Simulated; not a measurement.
# Al₂H₂ (triplet): trial inputs and their diagnosis at distance Al1–H3 = 5.303 Å

2 inputs are run for Al₂H₂ (triplet) as typed; the log has to tell whether the result can be used and what must change.

Computed with an electronic-structure code, Gaussian basis. Level: the settings change from run to run.

17 further runs of the same task are left out: 15 that didn't finish, 2 set aside as unsound or not needed.

### 1 The geometry

The geometry derives from a PBE0/def2-TZVP stationary point (not a proven minimum). One bond is set to the value named and the two fragments are kept rigid.

4 atoms, charge 0, spin multiplicity 3.

Atoms are counted from 1 here; the program's logs count them from 0.

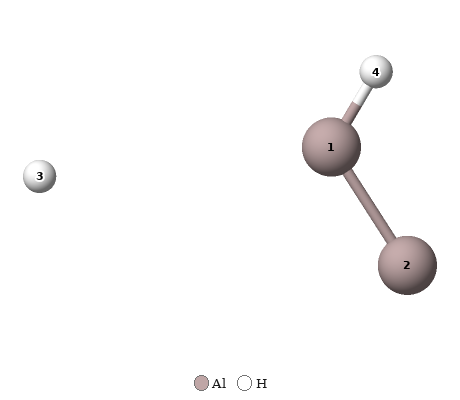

The geometry (aluminium light grey, hydrogen white); atoms are numbered from 1 in the order of the file.

### 2 Attempt 1

in.yaml reads:

```yaml
crystal:
  periodic: [false, false, false]
  atoms:
    - {symbol: Al, position_ang: [0.000000, -0.059712, -1.170836]}
    - {symbol: Al, position_ang: [0.000000, -0.059712, 1.374264]}
    - {symbol: H, position_ang: [0.000000, 4.674993, -3.559219]}
    - {symbol: H, position_ang: [0.000000, -1.478112, -1.886336]}
basis:
  gaussian: {orbitals: 6-31G}
magnetization: {spin_polarized: false, initial_magnetization: 2}
correlation: {method: sc_nevpt2, electrons: outside_noble_gas, active_space: {window: {electrons: 2, orbitals: 3}, states: [{multiplicity: 3, weights: [1, 1, 1, 1]}]}}
```

The run is started by

```
$ dft run in.yaml --threads 1 --pin off --events-out ev --progress --plain --max-ram 2393MiB
```

Log:

```text
Functional definition: HF
  name "HF"
  cite "Fock, Z. Phys. 61, 126 (1930) doi:10.1007/BF01340294"
  parent pbe
  exchange = exact_x
  correlation = 0
594 factors; integrals over basis functions are off by at most 1.4e-7 eV
mean field evaluation 1: about -13184.7702 eV, gradient 1.2e1 eV
mean field evaluation 2: about -13184.7738 eV, gradient 1.2e1 eV
mean field evaluation 4: about -13190.8359 eV, gradient 5.9e0 eV
mean field evaluation 8: about -13191.4172 eV, gradient 1.4e0 eV
mean field evaluation 16: about -13191.4458 eV, gradient 1.1e-5 eV
mean field evaluation 32: about -13191.6080 eV, gradient 4.9e-4 eV
mean field evaluation 64: about -13191.2957 eV, gradient 3.0e0 eV
mean field evaluation 96: about -13187.6252 eV, gradient 3.7e0 eV
mean field evaluation 128: about -13191.0493 eV, gradient 4.3e0 eV
mean field -13191.60796100 eV, -484.7826509738 hartree, gradient 2.2e-6 eV, S^2 2.000000; 11 other end points of the search recorded, 0 dependent functions left out
reference -13191.60796100 eV, -484.7826509738 hartree; 15, 13 occupied and 15, 17 virtual orbitals, 594 factors
Error: 4 states are sought, and the space of determinants holds 3 states of this symmetry and spin
```

It took 0.79 s on 1 thread of Intel Xeon 6975P-C, shared host.

What is wrong: The run stopped with an error. It says: «4 states are sought, and the space of determinants holds 3 states of this symmetry and spin». Cure: ask for fewer states or enlarge the space.

### 3 Attempt 2

in.yaml reads:

```yaml
crystal:
  periodic: [false, false, false]
  atoms:
    - {symbol: Al, position_ang: [0.000000, -0.059712, -1.170836]}
    - {symbol: Al, position_ang: [0.000000, -0.059712, 1.374264]}
    - {symbol: H, position_ang: [0.000000, 4.674993, -3.559219]}
    - {symbol: H, position_ang: [0.000000, -1.478112, -1.886336]}
basis:
  gaussian: {orbitals: "6-31++G**"}
magnetization: {spin_polarized: true, initial_magnetization: 3}
hamiltonian: {xc: {name: B3LYP}, pseudopotentials: {relativity: none}}
correlation: {method: ccsd_t, electrons: outside_noble_gas}
scf: {omitted_lower_state_checks: [cluster_reference]}
output: {forces: true}
```

The command is unchanged.

Log:

```text
Error: a molecule whose nuclei and cores have a total charge of 28 cannot have a net charge of 0 together with 3 unpaired electrons
```

Wall time 0.03 s (1 thread of Intel Xeon 6975P-C, shared host).

Diagnosis: The run was refused. The number of unpaired electrons doesn't fit the electron count. Fix: make charge and initial_magnetization agree.

### 4 How the runs ended

```tsv
attempt	level	ended	cause	time
1	NEVPT2(2,3)/6-31G	stopped by an error	4 states are sought, and the space of determinants holds 3 states of this symmetry and spin	0.79 s
2	CCSD(T)/6-31++G**	refused	the number of unpaired electrons doesn't fit the electron count	0.03 s
```

1 stopped by an error, 1 refused.
